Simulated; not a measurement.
# SiC (F-43m): Cl_C, q = +1, part 2 of 2

One charge state (+1) of a substitutional impurity in SiC (F-43m), run in a cell of 54 host atoms with 1 C taken out and 1 Cl put in.

Plane-wave PAW DFT, r2SCAN; relaxation and single points of a defect supercell at fixed charge in a uniform background.

So far: The starting structure; Relaxing the atoms, r2SCAN.

## Step 3: Single point

Level of this step: plane-wave PAW DFT, r2SCAN; single point of a charged defect supercell on the structure relaxed with r2SCAN; PAW set soft_1.

This run also reports how far each state near the gap is spread.

qp1.point/input.yaml reads:

```yaml
crystal:
  checkpoint: "../qp1.relax.run"
  host: checkpoint
total_charge: 1
basis:
  ecutwfc: 500
  xc_grid: 2
hamiltonian:
  xc: r2scan
  pseudopotentials: { kind: paw, paw: { folder: soft_1 } }
kpoints:
  mp_grid: { grid: [2, 2, 2], shift: [0.5, 0.5, 0.5] }
scf:
  occupations: { method: fixed }
  max_iter: 100
output:
  forces: true
  eigenvalues: true
  charged_corrections:
    epsilon: 7.06
    static_epsilon: 10.43
    defect_position: [0.416667, 0.416667, 0.416667]
  eigenstates: { localisation: true }
  populations: true
  band_densities: [{ bands: [v1, v1] }, { bands: [c1, c1] }]
  write_density: true
  write_potential: true
  volumetric_format: npy
checkpoint:
  read: "../qp1.relax.run"
  write: "../qp1.point.run"
  compress: false
  write_wavefunctions: false
  write_every: 100000
```

Started as:

```console
$ dft run input.yaml --threads 4 --pin off --max-ram 7536MiB --backend cpu --events-out ev --progress --plain --runs-dir out
```

Numbers of over 12 decimals in the logs are rounded to 6 here.

The log of the run:

```text
[...]
crystal.checkpoint: the structure is that of <dir>, a `relax` run, at its step 8: its result, under r2scan at a charge of 1 e; 54 atoms read, 0 with a starting moment; crystal.structure_sha256 for this input is
[...]
Crystal: 54 atoms, lattice volume = 558.142 Å³
Basis set: ecut = 500 eV, 14163 PW (Γ), exchange–correlation on 144×144×144 points (8 copies of the dense FFT grid, shifted against one another)
Bands: 163, of which v1, the nominal top of the filled ones, is band 109 counted from 1 (108 counted from 0)
Symmetry: 1 space group operations
[...]
k-points: 4 of 8 (time reversal used)
[...]
SCF iter   1: F=—  HF=-24903.901712 eV  |F-HF|=—  |Δ(HF+E_count)|=         —  Δρ=1.70e-6  dr2=1.70e-8  dr2_τ=5.19e-10  ethr=2.47e-11  ⟨swp⟩=3.0  Hψ=1530  notcnv=0
[...]
SCF iter   2: F=-24903.901713 eV  HF=-24903.901713 eV  |F-HF|=8.40e-9  |Δ(HF+E_count)|=   1.17e-8  Δρ=1.16e-6  dr2=7.74e-9  dr2_τ=6.07e-11  ethr=7.80e-12  ⟨swp⟩=8.0  Hψ=3475  notcnv=0
SCF 1 converged in 2 iterations: F = -24903.901713 eV  dr2 = 7.74e-9
[...]
SCF converged after 2 iterations
Free energy (F): -24903.901713 eV
[...]
Internal energy: -24903.901713 eV  (E = F + TS)
E sigma→0 (E₀):  -24903.901713 eV
Fermi energy:    11.503695 eV
[...]
--- Forces (eV/Å), atoms counted from 1 ---
  atom   1  Si     0.00180301    -0.00210253     0.00008805
  atom   2  C      0.00007525     0.00262987     0.00032938
  [... 19 atoms left out ...]
  atom  22  C      0.00129291     0.00473366     0.00216714
  [... 3 atoms left out ...]
  atom  26  C     -0.00022149     0.00068355     0.00314521
  atom  27  Si    -0.00714769    -0.00897813    -0.00859183
  atom  28  Cl     0.00217673     0.00001285     0.00159105
  atom  29  Si     0.00274316    -0.00096715     0.00222771
  [... 2 atoms left out ...]
  atom  32  C      0.00534145     0.00022481    -0.00033366
  atom  33  Si    -0.01313644     0.01332357    -0.01562794
  [... 6 atoms left out ...]
  atom  40  C     -0.00053652     0.00122409    -0.00180419
  [... 3 atoms left out ...]
  atom  44  C      0.00214081    -0.00121593    -0.00194960
  atom  45  Si    -0.00284005     0.00190529     0.00858288
  [... 9 atoms left out ...]
  max |Σ_I F_I| component: 3.34e-3 eV/Å
--- Charged-cell corrections in eV (Makov–Payne, q = +1.000 e, ε = 7.060 of the electrons, 10.430 with the ions) ---
[...]
E_corr1          = +0.357746  (monopole, q²α_M/2εL)
  F Makov-Payne    = n/a  (the rows are of the electrons' constant alone; dft place-levels tells what screens the charge)
[...]
--- Band table (eV) ---
[...]
[... further k-points left out ...]
--- Löwdin populations: 54 sites ---
  site symbol       q [e]
     0     Si      2.9412
     1      C      4.9716
  [... 19 atoms left out ...]
    21      C      4.9669
  [... 3 atoms left out ...]
    25      C      4.9666
    26     Si      2.9742
    27     Cl      6.8738
    28     Si      2.9853
  [... 2 atoms left out ...]
    31      C      4.9632
    32     Si      2.9893
  [... 6 atoms left out ...]
    39      C      4.9636
  [... 3 atoms left out ...]
    43      C      4.9635
    44     Si      2.9843
  [... 9 atoms left out ...]
  spilling = 0.011216 (of n_electrons = 218.000000)
--- Band densities, each state counted as filled ---
  window                                       electrons  max residual (eV)  cut levels
  bands: [v1, v1]                               2.000000             2.2e-9           0
  bands: [c1, c1]                               2.000000             1.1e-4           0
```

Elapsed: 9 s, on 4 threads of Intel Xeon 6975P-C (Granite Rapids), shared host; peak memory 2.5 GiB; 34 s of CPU time.

From eigenstates.tsv, first k-point; energies on the run's zero. The participation number counts the atoms that a state is spread over, of 54; bands count from 0.

```tsv
spin	band	energy (eV)	occupation	participation	largest share on	share
both	103	8.752	2.00	31.6	C54	0.06
both	104	8.843	2.00	41.0	C50	0.04
both	105	8.843	2.00	41.1	C42	0.04
both	106	9.362	2.00	34.4	C18	0.05
both	107	9.362	2.00	34.4	C42	0.05
both	108	11.504	2.00	30.7	Si33	0.07
both	109	12.013	0.00	32.1	Si33	0.10
both	110	12.030	0.00	32.4	Si45	0.08
both	111	12.471	0.00	20.7	Si27	0.15
both	112	12.959	0.00	41.0	Cl28	0.06
both	113	12.962	0.00	40.9	Cl28	0.06
```

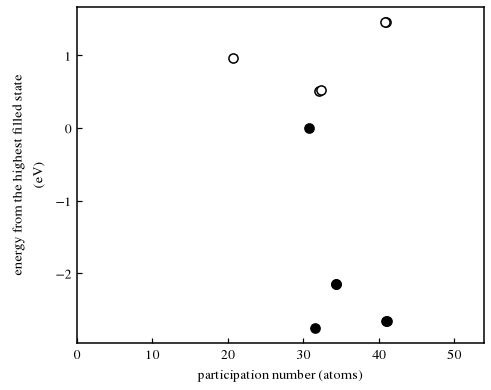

States next to the filling edge at the first k-point: energy against spread. Filled marks are occupied, open marks empty.

Under r2SCAN at the first k-point of a 2×2×2 shifted mesh, the highest filled state is spread over 31 of 54 atoms, and the lowest empty one, 0.51 eV above it, is spread over 32 of 54 atoms.

Löwdin populations of the atoms near the centre, and their excess over far atoms of the same element, which can also hold differences between inequivalent host sites (the log counts sites from 0):

```tsv
atom	distance from the centre (Å)	electrons	excess
Cl28	0.01	6.874	-
Si45	2.29	2.984	0.039
Si27	2.29	2.974	0.029
Si29	2.29	2.985	0.040
Si33	2.30	2.989	0.044
C26	3.10	4.967	-0.002
C44	3.10	4.964	-0.005
C40	3.10	4.964	-0.005
```

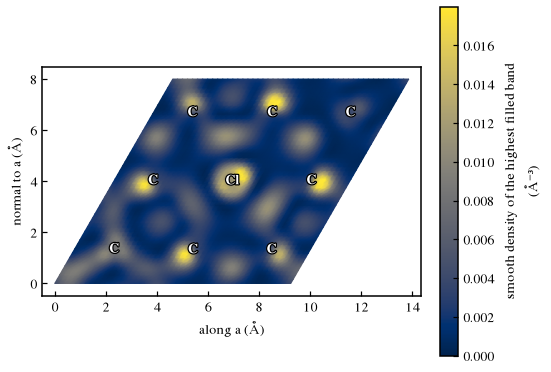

Smooth density of the highest filled band in the ac plane at fractional y = 0.417, through the centre, with atoms of C and Cl within 0.45 Å of it.

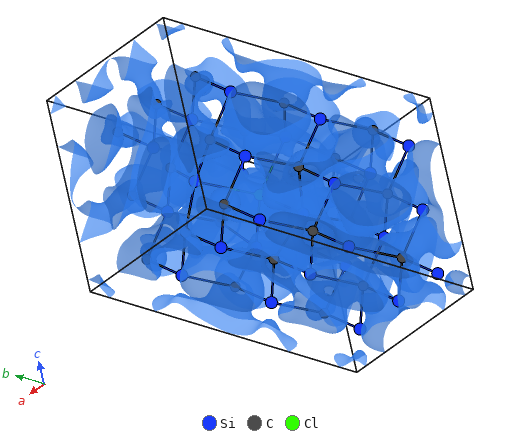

Surface of smooth density of the highest filled band = 0.0035 Å⁻³, which holds about 70 % of the integral of its size.

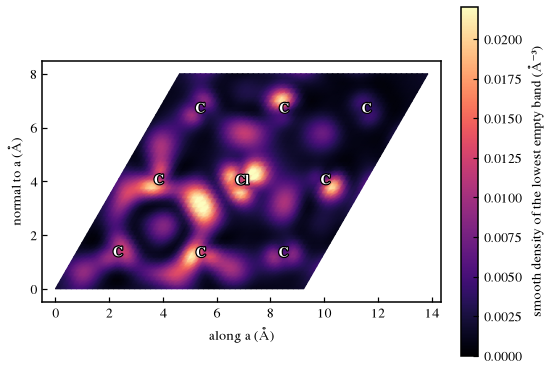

Smooth density of the lowest empty band in the ac plane at fractional y = 0.417, through the centre, with atoms of C and Cl within 0.45 Å of it.

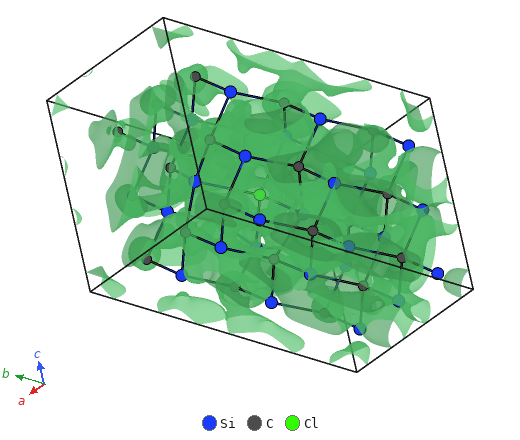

Surface of smooth density of the lowest empty band = 0.0034 Å⁻³, which holds about 70 % of the integral of its size.

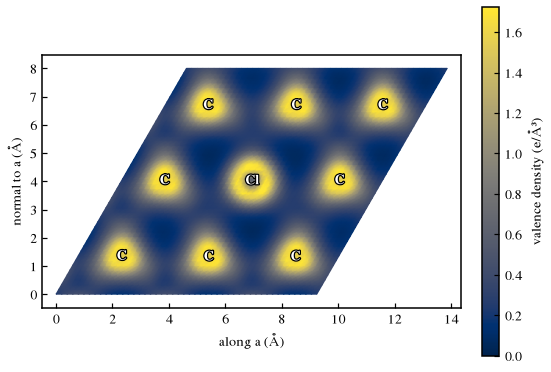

Valence density in the ac plane at fractional y = 0.417, through the centre, with atoms of C and Cl within 0.45 Å of it. It is the smooth field of the valence electrons, not physical close to the nuclei.

From the caveats of place-levels on the r2SCAN run of this state at a 2×2×2 shifted mesh, each cut to its opening words:

- charge +1: it parts from the run at its places by a charge that spreads by about 1.9 Å along one vector (1.3 Å or more is wide), by its potential at epsilon 7.06, taken [...]
- charge +1: its alignment with the host at atomic sites is doubtful: the mean over the far sites moves by -0.2064 eV from their farther parts to their nearer, more than [...]

## Step 4: What came out

* charge: +1
* total moment: none, the run has no spin polarisation
* energy gained in the first finished relaxation of this state as set up: 8.20 eV, from the randomly displaced start
* largest displacement from the ideal sites: 0.41 Å
* neighbours of Cl28: Si 2.29, Si 2.29, Si 2.29, Si 2.30, C 3.10, C 3.10, C 3.10, C 3.10, C 3.10, C 3.10, C 3.10, C 3.10, C 3.10, C 3.10 Å
* move of Cl28 off its site: 0.00 Å
* highest filled state at the first k-point: spread over 31 of 54 atoms
* lowest empty state at the first k-point: 0.51 eV above it, spread over 32 of 54 atoms

At charge +1 the cell relaxes by 8.20 eV from its start (a figure that depends in part on that start) in its first finished relaxation; after the last one (r2SCAN) atoms stand up to 0.41 Å from the ideal sites; at the first k-point the highest filled state is spread over 31 of 54 atoms and the lowest empty one lies 0.51 eV above it. place-levels (r2SCAN) holds charge +1 at 0 μB (lowest) and 2 μB (0.48 eV over the lowest), and puts (+2/+1) at 1.24 eV and (+1/0) at 2.01 eV (with band filling) (no change of the lowest state) above the valence top, with a gap of 1.71 eV. The energy fell by 8.197 eV from the randomly displaced start; against the sites as typed, Si33 ends farthest off, by 0.41 Å, once the mean shift is taken out. Against a neutral run at the same places, place-levels reads the difference in charge as wide (1.88 Å where it is widest against the cell, wide from 1.31 Å); the carrier so read can be that of either run. Limits: r2SCAN makes the gap too small and tends to spread out bound carriers.

[Logs are printed without paths, hosts, clocks, repeated set-up lines and the standing remarks that a program may print on its own settings, such as how far it seeks lower states.]

[Hosts, paths, dates, database ids (printed as entryN), source tags and the programs' standing remarks are cut or masked in the printed files.]

[A defect's name tells the site on which it was built; relaxed atoms can leave that site.]

[For some hosts the program warned that the k-mesh of the response run may be too coarse for force constants and the static dielectric constant; such warnings are not shown here.]
